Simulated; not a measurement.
# Tl: single points about a listed cell

A set of self-consistent runs on Tl under moves of single atoms, further strains and shifts, distortions that keep the symmetry, to map its energy surface near the listed cell.

Method: DFT PBEsol, scalar-relativistic, plane waves, PAW.

1 further run of the same task is left out (set aside as unsound or not needed).

### 1 The structure to begin with

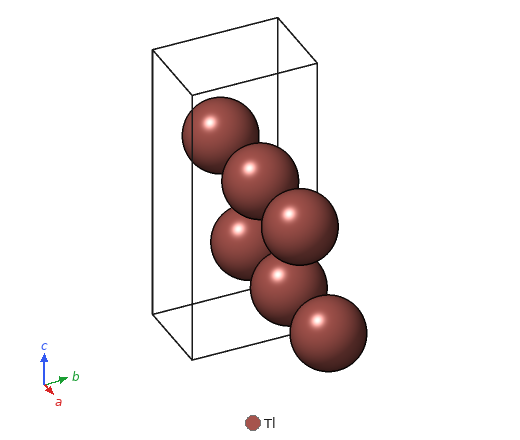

The starting structure, seen slightly off an axis (thallium brown). 3×1×1 cells are drawn.

Structure file:

```xyz
2
Lattice="3.4560 0.0000 0.0000 -1.7280 2.9930 0.0000 0.0000 0.0000 5.5250" Properties=species:S:1:pos:R:3 pbc="T T T"
Tl    0.0000    1.9953    1.3813
Tl    1.7280    0.9977    4.1438
```

The structure comes from the Crystallography Open Database.

### 2 One atom moved

The change: atom 1 (Tl) moved by 0.15 Å.

Input file input.yaml:

```yaml
crystal:
  lattice:
    - [3.4559983565, 0.0, 0.0]
    - [-1.7279991783, 2.9929823722, 0.0]
    - [0.0, 0.0, 5.525]
  atoms:
    - { symbol: Tl, position: [0.3347656527, 0.6766667256, 0.2234895928] }
    - { symbol: Tl, position: [0.6666666667, 0.3333333333, 0.75] }
basis:
  ecutwfc: 420
kpoints:
  mp_grid: { grid: [12, 12, 8] }
hamiltonian:
  xc: pbesol
scf:
  occupations: { method: gaussian, width: 0.1 }
output:
  forces: true
  stress: true
  eigenvalues: true
  populations: true
```

Command:

```bash
dft run input.yaml --threads 1 --pin off --max-ram 1331MiB --backend cpu --events-out ev --progress --plain --runs-dir out
```

Log, cut to the lines that bear on the results:

```text
Warning: RAYON_NUM_THREADS=1 ignored (pool sized by the plan → 1); use --threads N
[...]
Pseudopotentials: kind: paw
Pseudopotential: Tl, paw, valence charge 13, recommended cutoff 420 eV (normal), Tl.paw
Functional definition: PBEsol
[...]
Crystal: 2 atoms, lattice volume = 57.149 Å³
Basis set: ecut = 420 eV, 1105 PW (Γ), exchange–correlation on 48×48×80 points (8 copies of the dense FFT grid, shifted against one another)
Bands: 17, of which v1, the nominal top of the filled ones, is band 13 counted from 1 (12 counted from 0)
Symmetry: 2 space group operations
Space group: P-1 (ITA 2), of the structure as read, at distance tolerance 3.9e-5 Å
k-points: 580 of 1152
[...]
SCF iter   1: F=—  HF=-22591.323609 eV  |F-HF|=—  |Δ(HF+E_count)|=         —  Δρ=2.63e-3  dr2=4.54e-3  ethr=1.77e-3  ⟨swp⟩=5.7  Hψ=48272  notcnv=0
[...]
SCF iter   6: F=-22591.319872 eV  HF=-22591.319872 eV  |F-HF|=3.19e-9  |Δ(HF+E_count)|=   5.36e-8  Δρ=3.81e-6  dr2=1.17e-8  ethr=3.70e-10  ⟨swp⟩=3.0  Hψ=33302  notcnv=0
[...]
SCF converged after 6 iterations
Free energy (F): -22591.319872 eV
[...]
E sigma→0 (E₀):  -22591.317804 eV
Entropy (-TS):   -0.004136 eV (-2.068 meV/atom)
Fermi energy:    10.245215 eV
[...]
--- Forces (eV/Å), atoms counted from 1 ---
  atom   1  Tl     0.00365829    -0.00973579     0.42307399
  atom   2  Tl    -0.00365829     0.00973579    -0.42307399
[...]
--- Stress (GPa, compression-positive) ---
        0.312017       0.021796       0.012742
        0.021796       0.409927      -0.033131
        0.012742      -0.033131       0.198850
  P = ⅓ Tr σ = 0.3069 GPa (3.069 kbar)
--- Band table (eV; the first three rows and the last of 580) ---
  k-point 0: bands = ["-1.5483", "-1.2938", "-1.2876", "-1.2848", "-1.2624", "-1.2585", "-1.1441", "-1.1270", "-0.8199", "-0.7982", "0.1250", "5.1433", "7.3882", "18.1306", "18.2358", "20.1945", "20.3463"]
[...]
--- Löwdin populations: 2 sites ---
  site symbol       q [e]
     0     Tl     12.9805
     1     Tl     12.9805
  spilling = 0.001499 (of n_electrons = 26.000000)
```

Wall time 34 s (1 thread of an Arm CPU, shared host); peak memory 0.64 GiB.

Per atom:

| atom | Löwdin electrons |
| --- | --- |
| Tl1 | 12.98 |
| Tl2 | 12.98 |

### 3 A change within the space group

The change: strain xx, yy, zz, yz, xz, xy = +4.2, +4.2, +2.7, +0.0, +0.0, +0.0 %.

Input file input.yaml:

```yaml
crystal:
  lattice:
    - [3.6023253269, 0.0, 0.0]
    - [-1.8011626635, 3.1197052458, 0.0]
    - [0.0, 0.0, 5.6760535]
  atoms:
    - { symbol: Tl, position: [0.3333333333, 0.6666666667, 0.25] }
    - { symbol: Tl, position: [0.6666666667, 0.3333333333, 0.75] }
basis:
  ecutwfc: 420
kpoints:
  mp_grid: { grid: [15, 15, 8] }
hamiltonian:
  xc: pbesol
scf:
  occupations: { method: gaussian, width: 0.1 }
output:
  forces: true
  stress: true
  eigenvalues: true
```

Command:

```bash
dft run input.yaml --threads 1 --pin off --max-ram 1331MiB --backend cpu --events-out ev --progress --plain --runs-dir out
```

Log, cut to the lines that bear on the results:

```text
Warning: RAYON_NUM_THREADS=1 ignored (pool sized by the plan → 1); use --threads N
[...]
[... 3 set-up lines as earlier in the session ...]
[...]
Crystal: 2 atoms, lattice volume = 63.789 Å³
Basis set: ecut = 420 eV, 1231 PW (Γ), exchange–correlation on 50×50×80 points (8 copies of the dense FFT grid, shifted against one another)
Bands: 17, of which v1, the nominal top of the filled ones, is band 13 counted from 1 (12 counted from 0)
Symmetry: 24 space group operations
Space group: P63/mmc (ITA 194), of the structure as read, at distance tolerance 4.0e-5 Å
k-points: 135 of 1800
[...]
SCF iter   1: F=—  HF=-22591.288877 eV  |F-HF|=—  |Δ(HF+E_count)|=         —  Δρ=2.41e-3  dr2=4.15e-3  ethr=1.77e-3  ⟨swp⟩=5.9  Hψ=11069  notcnv=0
[...]
SCF iter   6: F=-22591.285444 eV  HF=-22591.285444 eV  |F-HF|=7.63e-9  |Δ(HF+E_count)|=   1.88e-8  Δρ=5.33e-6  dr2=1.48e-8  ethr=2.70e-10  ⟨swp⟩=3.2  Hψ=7695  notcnv=0
[...]
SCF converged after 6 iterations
Free energy (F): -22591.285444 eV
[...]
E sigma→0 (E₀):  -22591.283184 eV
Entropy (-TS):   -0.004520 eV (-2.260 meV/atom)
Fermi energy:    8.731108 eV
[...]
--- Forces (eV/Å), atoms counted from 1 ---
  atom   1  Tl     0.00000000     0.00000000     0.00000000
  atom   2  Tl    -0.00000000    -0.00000000     0.00000000
[...]
--- Stress (GPa, compression-positive) ---
       -2.803058      -0.000000       0.000000
       -0.000000      -2.803058       0.000000
        0.000000       0.000000      -3.294981
  P = ⅓ Tr σ = -2.9670 GPa (-29.670 kbar)
--- Band table (eV; the first three rows and the last of 135) ---
  k-point 0: bands = ["-2.8009", "-2.6419", "-2.6348", "-2.6348", "-2.5937", "-2.5937", "-2.5646", "-2.5646", "-2.2896", "-2.2896", "-0.6090", "3.7222", "6.3463", "15.8542", "15.8542", "17.7498", "17.7498"]
[...]
```

Run time: 7.2 s. Hardware: 1 thread of an Arm CPU, shared host; peak memory 0.38 GiB.

### 4 A change within the space group

Against the listed cell: strain xx, yy, zz, yz, xz, xy = +3.2, +3.2, +6.2, +0.0, +0.0, +0.0 %.

input.yaml: that of step 3 with these lines changed.

```diff
@@ -2,5 +2,5 @@
   lattice:
-    - [3.6023253269, 0.0, 0.0]
-    - [-1.8011626635, 3.1197052458, 0.0]
-    - [0.0, 0.0, 5.6760535]
+    - [3.5665211839, 0.0, 0.0]
+    - [-1.783260592, 3.0886979485, 0.0]
+    - [0.0, 0.0, 5.8674395]
   atoms:
@@ -20 +20,2 @@
   eigenvalues: true
+  populations: true
```

Command:

```bash
dft run input.yaml --threads 1 --pin off --max-ram 1331MiB --backend cpu --events-out ev --progress --plain --runs-dir out
```

Log, cut to the lines that bear on the results:

```text
Warning: RAYON_NUM_THREADS=1 ignored (pool sized by the plan → 1); use --threads N
[...]
[... 3 set-up lines as earlier in the session ...]
[...]
Crystal: 2 atoms, lattice volume = 64.635 Å³
Basis set: ecut = 420 eV, 1273 PW (Γ), exchange–correlation on 48×48×80 points (8 copies of the dense FFT grid, shifted against one another)
Bands: 17, of which v1, the nominal top of the filled ones, is band 13 counted from 1 (12 counted from 0)
[... 2 set-up lines as earlier in the session ...]
k-points: 135 of 1800
[...]
SCF iter   1: F=—  HF=-22591.265028 eV  |F-HF|=—  |Δ(HF+E_count)|=         —  Δρ=2.36e-3  dr2=4.12e-3  ethr=1.77e-3  ⟨swp⟩=5.9  Hψ=11002  notcnv=0
[...]
SCF iter   6: F=-22591.261573 eV  HF=-22591.261573 eV  |F-HF|=1.04e-8  |Δ(HF+E_count)|=   2.56e-8  Δρ=6.13e-6  dr2=1.97e-8  ethr=2.98e-10  ⟨swp⟩=3.2  Hψ=7731  notcnv=0
[...]
SCF converged after 6 iterations
Free energy (F): -22591.261573 eV
[...]
E sigma→0 (E₀):  -22591.258765 eV
Entropy (-TS):   -0.005617 eV (-2.808 meV/atom)
Fermi energy:    8.568264 eV
[...]
--- Forces (eV/Å), atoms counted from 1 ---
  atom   1  Tl    -0.00000000     0.00000000     0.00000000
  atom   2  Tl     0.00000000    -0.00000000    -0.00000000
[...]
--- Stress (GPa, compression-positive) ---
       -2.983172       0.000000       0.000000
       -0.000000      -2.983172       0.000000
        0.000000       0.000000      -3.796825
  P = ⅓ Tr σ = -3.2544 GPa (-32.544 kbar)
--- Band table (eV; the first three rows and the last of 135) ---
  k-point 0: bands = ["-2.9540", "-2.8374", "-2.8005", "-2.8005", "-2.7666", "-2.7666", "-2.6887", "-2.6887", "-2.4660", "-2.4660", "-0.6958", "3.1804", "6.1034", "16.0832", "16.0832", "17.8141", "17.8315"]
[...]
--- Löwdin populations: 2 sites ---
  site symbol       q [e]
     0     Tl     12.9841
     1     Tl     12.9841
  spilling = 0.001227 (of n_electrons = 26.000000)
```

Run time: 8.7 s. Hardware: 1 thread of an Arm CPU, shared host; peak memory 0.37 GiB.

Site by site:

| atom | Löwdin electrons |
| --- | --- |
| Tl1 | 12.98 |
| Tl2 | 12.98 |

### 5 A change within a subgroup

The change: strain xx, yy, zz, yz, xz, xy = -3.6, -3.4, -4.4, +0.0, -1.0, +0.0 %; atoms moved by 0.06 Å root mean square, at most 0.06 Å.

Input file input.yaml:

```yaml
crystal:
  lattice:
    - [3.3300963364, 0.0, -0.0345599836]
    - [-1.6650481682, 2.8926875329, 0.0172799918]
    - [-0.05525, 0.0, 5.2795795]
  atoms:
    - { symbol: Tl, position: [0.3233098864, 0.6466197728, 0.25] }
    - { symbol: Tl, position: [0.6766901136, 0.3533802272, 0.75] }
basis:
  ecutwfc: 420
kpoints:
  mp_grid: { grid: [12, 12, 8] }
hamiltonian:
  xc: pbesol
scf:
  occupations: { method: gaussian, width: 0.1 }
output:
  forces: true
  stress: true
  eigenvalues: true
  populations: true
```

Command:

```bash
dft run input.yaml --threads 1 --pin off --max-ram 1331MiB --backend cpu --events-out ev --progress --plain --runs-dir out
```

Log, cut to the lines that bear on the results:

```text
Warning: RAYON_NUM_THREADS=1 ignored (pool sized by the plan → 1); use --threads N
[...]
[... 3 set-up lines as earlier in the session ...]
[...]
Crystal: 2 atoms, lattice volume = 50.852 Å³
Basis set: ecut = 420 eV, 993 PW (Γ), exchange–correlation on 48×48×72 points (8 copies of the dense FFT grid, shifted against one another)
Bands: 17, of which v1, the nominal top of the filled ones, is band 13 counted from 1 (12 counted from 0)
Symmetry: 4 space group operations
Space group: C2/c (ITA 15), of the structure as read, at distance tolerance 3.7e-5 Å
k-points: 320 of 1152
[...]
SCF iter   1: F=—  HF=-22591.247759 eV  |F-HF|=—  |Δ(HF+E_count)|=         —  Δρ=2.64e-3  dr2=3.95e-3  ethr=1.77e-3  ⟨swp⟩=5.5  Hψ=26915  notcnv=0
[...]
SCF iter   6: F=-22591.244266 eV  HF=-22591.244266 eV  |F-HF|=8.04e-10  |Δ(HF+E_count)|=   2.30e-8  Δρ=2.85e-6  dr2=4.22e-9  ethr=1.77e-10  ⟨swp⟩=2.2  Hψ=17797  notcnv=0
[...]
SCF converged after 6 iterations
Free energy (F): -22591.244266 eV
[...]
E sigma→0 (E₀):  -22591.242367 eV
Entropy (-TS):   -0.003798 eV (-1.899 meV/atom)
Fermi energy:    12.062247 eV
[...]
--- Forces (eV/Å), atoms counted from 1 ---
  atom   1  Tl     0.00000000     0.05164410     0.00000000
  atom   2  Tl    -0.00000000    -0.05164410     0.00000000
[...]
--- Stress (GPa, compression-positive) ---
        6.182586      -0.000000       0.578215
       -0.000000       5.399317       0.000000
        0.578215       0.000000       6.154799
  P = ⅓ Tr σ = 5.9122 GPa (59.122 kbar)
--- Band table (eV; the first three rows and the last of 320) ---
  k-point 0: bands = ["-0.0675", "0.2826", "0.3281", "0.3403", "0.4000", "0.4251", "0.4340", "0.5370", "0.8827", "0.9941", "1.0902", "7.0973", "8.6693", "20.4742", "20.8728", "22.4467", "22.5148"]
[...]
--- Löwdin populations: 2 sites ---
  site symbol       q [e]
     0     Tl     12.9770
     1     Tl     12.9770
  spilling = 0.001766 (of n_electrons = 26.000000)
```

Wall time 15 s (1 thread of an Arm CPU, shared host); peak memory 0.46 GiB.

Per atom:

| atom | Löwdin electrons |
| --- | --- |
| Tl1 | 12.98 |
| Tl2 | 12.98 |

[end of part 1 of 2]
